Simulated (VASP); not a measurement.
# Lattice of La3In across functionals and dispersion corrections

How close do the usual functionals, with and without dispersion, come to the cell of La3In? The levels: PBEsol, LDA, PBE, r2SCAN and PBEsol + D3(BJ). LASPH is on for some levels and off for others; the table marks which. The start is a cell from a database of measured crystal structures.

Method: PBEsol; plane waves and PAW (La, In_d), in the first sound run; inputs show where later runs differ, in VASP 6.6.1.

**Measured values to reproduce.**

“Interstitial anionic electrons involved superconductivity and T-linear resistivity behavior in electride La3In” (2024, arxiv:2410.10443) reports for La3In, cubic Cu3Au type, by powder X-ray diffraction (ground flux-grown single crystals): lattice constant a (cubic lattice parameter) 5.0785 ± 0.0003 Å [measurement temperature not stated; ground flux-grown crystals].

Report form: the programs' logs are mostly left out.

### Step 1. Set-up

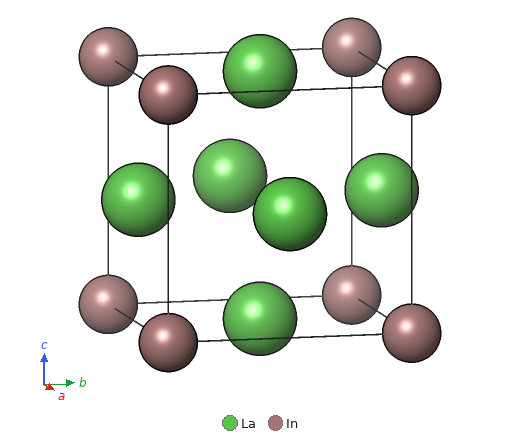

The starting structure, seen slightly off an axis (lanthanum green, indium brown). Some periodic images of atoms are drawn too.

Structure file:

```xyz
4
Lattice="5.0854 0.0000 0.0000 0.0000 5.0854 0.0000 0.0000 0.0000 5.0854" Properties=species:S:1:pos:R:3 pbc="T T T"
La    0.0000    2.5427    2.5427
La    2.5427    0.0000    2.5427
La    2.5427    2.5427    0.0000
In    0.0000    0.0000    0.0000
```

### Step 2. Relaxation with PBEsol

Properties are meant for the cell that this level of theory prefers, so cell and atoms are relaxed first (ISIF = 3) until forces and stress are small; EDIFFG sets the threshold. PBEsol restores the gradient expansion of exchange and is tuned for the cells of solids.

INCAR

```
SYSTEM = La3In
PREC = Accurate
ENCUT = 520
EDIFF = 1E-06
NELM = 100
ISMEAR = -1
SIGMA = 0.05
LREAL = .FALSE.
ALGO = Normal
GGA = PS
NBANDS = 29
LORBIT = 11
LWAVE = .FALSE.
LCHARG = .FALSE.
KPAR = 2
IBRION = 2
NSW = 60
ISIF = 3
EDIFFG = -0.01
```

POSCAR

```
La3In
1.0
    5.0854000000      0.0000000000      0.0000000000
    0.0000000000      5.0854000000      0.0000000000
    0.0000000000      0.0000000000      5.0854000000
La In
3 1
Direct
    0.0000000000      0.5000000000      0.5000000000
    0.5000000000      0.0000000000      0.5000000000
    0.5000000000      0.5000000000      0.0000000000
    0.0000000000      0.0000000000      0.0000000000
```

KPOINTS

```
Automatic mesh
0
Gamma
4 4 4
0 0 0
```

PAW data sets: La and In_d (PBE family, release 64).

Run with:

```
> mpirun -np 2 vasp_std
```

Elapsed: 1.8 min, on 2 MPI ranks of AMD EPYC 7R43, shared host; peak memory 0.46 GiB; 3.6 min of CPU time.

The k-mesh is coarse for a metal. The PAW data sets were made with PBE, which is usual practice but a small mismatch for other functionals. The run keeps the 48 symmetry operations of its start, so it cannot find a distortion of lower symmetry.

The steps of the relaxation:

```csv
step,energy less that of the first step (eV),largest force (eV/Å),pressure (GPa),volume (Å³)
1,0.0000,0.0000,-2.70,131.52
2,-0.0752,0.0000,0.58,121.26
3,-0.0779,0.0000,0.00,122.77
```

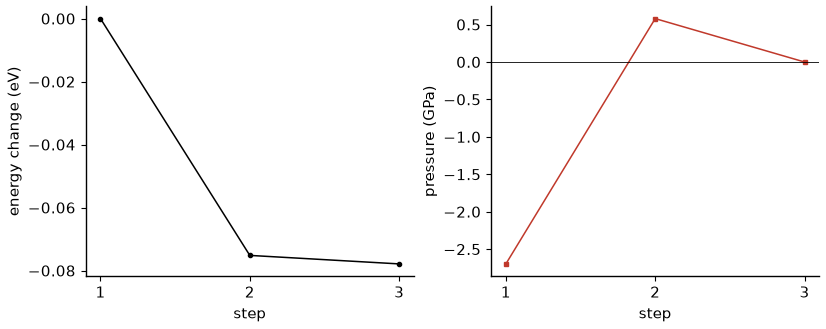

Energy and pressure along the relaxation.

| conventional cell, symmetrised | before | after | change |
| --- | --- | --- | --- |
| a (Å) | 5.085 | 4.970 | -2.3 % |
| b (Å) | 5.085 | 4.970 | -2.3 % |
| c (Å) | 5.085 | 4.970 | -2.3 % |
| volume (Å³/atom) | 32.88 | 30.69 | -6.7 % |

The relaxed structure:

```cif
data_structure
_symmetry_space_group_name_H-M 'P 1'
_symmetry_Int_Tables_number 1
_cell_length_a 4.9701
_cell_length_b 4.9701
_cell_length_c 4.9701
_cell_angle_alpha 90.000
_cell_angle_beta 90.000
_cell_angle_gamma 90.000
_cell_volume 122.77
loop_
_atom_site_label
_atom_site_type_symbol
_atom_site_fract_x
_atom_site_fract_y
_atom_site_fract_z
_atom_site_occupancy
La1 La 0.00000 0.50000 0.50000 1
La2 La 0.50000 0.00000 0.50000 1
La3 La 0.50000 0.50000 0.00000 1
In4 In 0.00000 0.00000 0.00000 1
```

Numbers from this step:

```yaml
electrons: 46
bands: 29
irreducible_k_points: 10
symmetry_operations: 48
free_energy_toten: -20.30 eV
energy_at_zero_smearing: -20.27 eV
fermi_energy: 8.633 eV
pressure: -3.71e-4 GPa
metallic: yes
scf_cycles_over_all_ionic_steps: 39
```

It ends with forces that vanish by symmetry and a pressure of 0.00 GPa. The volume lies -6.7 % from that of the database's start, which holds the thermal and zero-point expansion of its experiment. The conventional cell has a = 4.970 Å.

### Step 3. Relaxation with LDA

This step: LDA; plane waves and PAW (La, In_d) (VASP 6.6.1).

LDA, the lowest rung, knows the local density alone.

Edit INCAR of step 2 so:

```diff
@@ -9,3 +9,3 @@
 ALGO = Normal
-GGA = PS
+GGA = CA
 NBANDS = 29
```

POSCAR is that of step 2.

KPOINTS is that of step 2.

Run with:

```
> mpirun -np 2 vasp_std
```

The job ended after 80 s (2 MPI ranks; peak memory 0.35 GiB).

The PAW data sets were made with PBE, though LDA sets exist; this is a small mismatch. After so large a change of volume the plane waves of the start cell no longer fit, so the final stress carries a basis-set error.

Relaxation path:

```
step  energy less that of the first step (eV)  largest force (eV/Å)  pressure (GPa)  volume (Å³)
   1                                   0.0000                0.0000           -4.19       131.52
   2                                  -0.1761                0.0000            1.19       115.82
   3                                  -0.1858                0.0000           -0.01       118.46
```

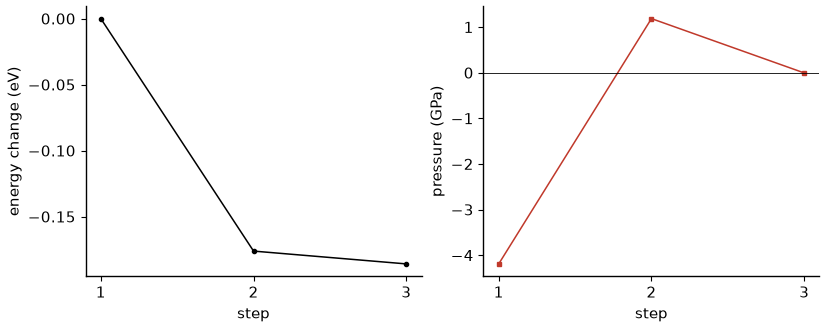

Energy and pressure along the relaxation.

```
conventional cell, symmetrised  before  after  change
                         a (Å)   5.085  4.911  -3.4 %
                         b (Å)   5.085  4.911  -3.4 %
                         c (Å)   5.085  4.911  -3.4 %
              volume (Å³/atom)   32.88  29.62  -9.9 %
```

Final coordinates:

```xyz
4
Lattice="4.9112 0.0000 0.0000 0.0000 4.9112 0.0000 0.0000 0.0000 4.9112" Properties=species:S:1:pos:R:3 pbc="T T T"
La    0.0000    2.4556    2.4556
La    2.4556    0.0000    2.4556
La    2.4556    2.4556    0.0000
In    0.0000    0.0000    0.0000
```

Numbers from this step:

| Property | Result |
| --- | --- |
| free energy (TOTEN) | -21.43 eV |
| energy at zero smearing | -21.40 eV |
| Fermi energy | 8.894 eV |
| pressure | -0.005202 GPa |
| SCF cycles over all ionic steps | 34 |

It ends at 29.62 Å³/atom, -9.9 % from the start, with -0.01 GPa left. The conventional cell has a = 4.911 Å.

### Step 4. Relaxation with PBE

This step: PBE; plane waves and PAW (La, In_d) (VASP 6.6.1).

PBE, the usual starting point, adds the gradient of the density.

Edit INCAR of step 3 so:

```diff
@@ -9,3 +9,3 @@
 ALGO = Normal
-GGA = CA
+GGA = PE
 NBANDS = 29
```

POSCAR is that of step 3.

KPOINTS is that of step 3.

Run with:

```
> mpirun -np 2 vasp_std
```

Wall time 52 s (2 MPI ranks); peak memory 0.45 GiB; 1.7 min of CPU time.

Relaxation path:

| step | energy less that of the first step (eV) | largest force (eV/Å) | pressure (GPa) | volume (Å³) |
| --- | --- | --- | --- | --- |
| 1 | 0.0000 | 0.0000 | -0.20 | 131.52 |
| 2 | -0.0004 | 0.0000 | 0.03 | 130.73 |

```csv
"conventional cell, symmetrised",before,after,change
a (Å),5.085,5.075,-0.2 %
b (Å),5.085,5.075,-0.2 %
c (Å),5.085,5.075,-0.2 %
volume (Å³/atom),32.88,32.68,-0.6 %
```

The relaxed structure:

```xyz
4
Lattice="5.0753 0.0000 0.0000 0.0000 5.0753 0.0000 0.0000 0.0000 5.0753" Properties=species:S:1:pos:R:3 pbc="T T T"
La    0.0000    2.5377    2.5377
La    2.5377    0.0000    2.5377
La    2.5377    2.5377    0.0000
In    0.0000    0.0000    0.0000
```

It ends at 32.68 Å³/atom, -0.6 % from the start, with 0.03 GPa left. The conventional cell has a = 5.075 Å.

### Step 5. Relaxation with r2SCAN

This step: r2SCAN; plane waves and PAW (La, In_d) (VASP 6.6.1).

r2SCAN adds the kinetic-energy density, costs more than a GGA and is run with LASPH.

Edit INCAR of step 4 so:

```diff
@@ -9,3 +9,4 @@
 ALGO = Normal
-GGA = PE
+METAGGA = R2SCAN
+LASPH = .TRUE.
 NBANDS = 29
```

POSCAR is that of step 4.

KPOINTS is that of step 4.

Run with:

```
> mpirun -np 2 vasp_std
```

Run time: 4.5 min. Hardware: 2 MPI ranks; peak memory 0.48 GiB; 8.9 min of CPU time.

The steps of the relaxation:

```csv
step,energy less that of the first step (eV),largest force (eV/Å),pressure (GPa),volume (Å³)
1,0.0000,0.0000,-0.33,131.52
2,-0.0011,0.0000,0.07,130.21
3,-0.0012,0.0000,0.00,130.42
```

| conventional cell, symmetrised | before | after | change |
| --- | --- | --- | --- |
| a (Å) | 5.085 | 5.071 | -0.3 % |
| b (Å) | 5.085 | 5.071 | -0.3 % |
| c (Å) | 5.085 | 5.071 | -0.3 % |
| volume (Å³/atom) | 32.88 | 32.60 | -0.8 % |

Final coordinates:

```xyz
4
Lattice="5.0712 0.0000 0.0000 0.0000 5.0712 0.0000 0.0000 0.0000 5.0712" Properties=species:S:1:pos:R:3 pbc="T T T"
La    0.0000    2.5356    2.5356
La    2.5356    0.0000    2.5356
La    2.5356    2.5356    0.0000
In    0.0000    0.0000    0.0000
```

It ends at 32.60 Å³/atom, -0.8 % from the start, with 0.00 GPa left. The conventional cell has a = 5.071 Å.

### Step 6. Relaxation with PBEsol + D3(BJ)

This step: PBEsol with D3(BJ); plane waves and PAW (La, In_d) (VASP 6.6.1).

A dispersion term adds the long-range attraction that semilocal functionals lack. D3 with Becke-Johnson damping keeps a finite attraction at short range.

Edit INCAR of step 5 so:

```diff
@@ -9,4 +9,4 @@
 ALGO = Normal
-METAGGA = R2SCAN
-LASPH = .TRUE.
+GGA = PS
+IVDW = 12
 NBANDS = 29
```

POSCAR is that of step 5.

KPOINTS is that of step 5.

Run with:

```
> mpirun -np 2 vasp_std
```

Elapsed: 88 s, on 2 MPI ranks; peak memory 0.49 GiB.

Dispersion corrections of this kind ignore metallic screening and tend to overbind metals.

It ends at 28.84 Å³/atom, -12.3 % from the start, with 0.01 GPa left. The conventional cell has a = 4.868 Å. That is far more than a functional's usual error. Against plain PBEsol, the dispersion term moves a by -2.1 %.

### Step 7. The cells as a table

This step: relaxed cells at several levels; plane waves and PAW (VASP 6.6.1).

No new run; the numbers come from the runs before.

Lengths are those of the conventional cell; cost is the wall time of each run, as given at its step, times its ranks, without the set-up around it; LASPH differs between rows, which moves results and costs too. Results by level, by row:

| level | volume (Å³/atom) | change from the start (%) | a (Å) | cost (core minutes) | LASPH |
| --- | --- | --- | --- | --- | --- |
| PBEsol | 30.69 | -6.7 | 4.97 | 3.67 | off |
| LDA | 29.62 | -9.9 | 4.911 | 2.67 | off |
| PBE | 32.68 | -0.6 | 5.075 | 1.73 | off |
| r2SCAN | 32.6 | -0.8 | 5.071 | 8.97 | on |
| PBEsol + D3(BJ) | 28.84 | -12.3 | 4.868 | 2.93 | off |

### Step 8. What came out

- volume, PBEsol: 30.69 Å³/atom
- volume, LDA: 29.62 Å³/atom
- volume, PBE: 32.68 Å³/atom
- volume, r2SCAN: 32.60 Å³/atom
- volume, PBEsol + D3(BJ): 28.84 Å³/atom

What this shows: For La3In the levels give volumes between 28.84 Å³/atom (PBEsol + D3(BJ)) and 32.68 Å³/atom (PBE), a spread of 13.3 %, while the cost of the finished runs spans a factor of 5.2. Within 1 % of experiment on every length: PBE and r2SCAN. The nearest, PBE, is among the cheap ones. Thermal and zero-point expansion, often some tenths of a per cent in length, bear on this order: with the measured lengths lowered by an assumed 0.4 % the nearest becomes r2SCAN. The costs hold the number of ionic steps as well as the price of the functional. Adding D3(BJ) to PBEsol changes the volume by -6.0 % (a by -2.1 %). Pairwise corrections of the D and TS kind ignore the screening in a metal, so they may overbind here. Within 0.02 Å all end in space group Pm-3m; the runs can't lower the symmetry of the start. The k-sampling is coarse for a metal, so the Fermi level, pressures and the shape of the cell carry errors. LASPH is on for some levels and off for others, so differences between them are not the functional's alone. Each is a single relaxation on the plane waves of the start cell, so larger changes of volume carry a basis-set error that was not tested here.

Computed beside measured:

| quantity | measured | PBEsol | LDA | PBE | r2SCAN | PBEsol + D3(BJ) |
| --- | --- | --- | --- | --- | --- | --- |
| lattice constant a (Å) | 5.0785 | 4.970 (-2.1 %) | 4.911 (-3.3 %) | 5.075 (-0.1 %) | 5.071 (-0.1 %) | 4.868 (-4.1 %) |

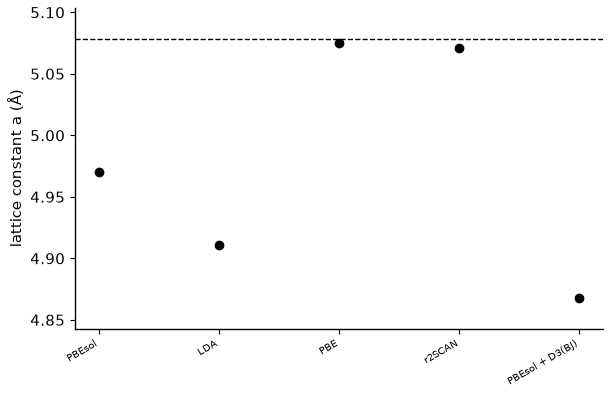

The lattice constant a by level; the dashed line is the measured value.

Measured values from arxiv:2410.10443 (2024).

How well it matches: For the lattice constant a, of the levels listed nearest comes PBE (-0.1 %, good agreement) and farthest PBEsol + D3(BJ) (-4.1 %, a clear miss). The grades are ours: good and fair within 0.7 and 1.5 % for the lattice constant a. For lattice constants the calculation has a static lattice, without zero-point motion or thermal expansion.

[Lines on the potential files, build, host, timing and source positions are cut from VASP's logs without a mark.]

[Logs are printed without paths, hosts, clocks, repeated set-up lines and the standing remarks that a program may print on its own settings, such as how far it seeks lower states.]

[Hosts, paths, dates, database ids (printed as entryN), source tags and the programs' standing remarks are cut or masked in the printed files.]

[A measured line is paired with the nearest computed mode of its activity, which favours agreement.]

[In band tables of VASP the shares of atoms and orbitals are scaled to a sum of 1 inside the atoms' spheres.]
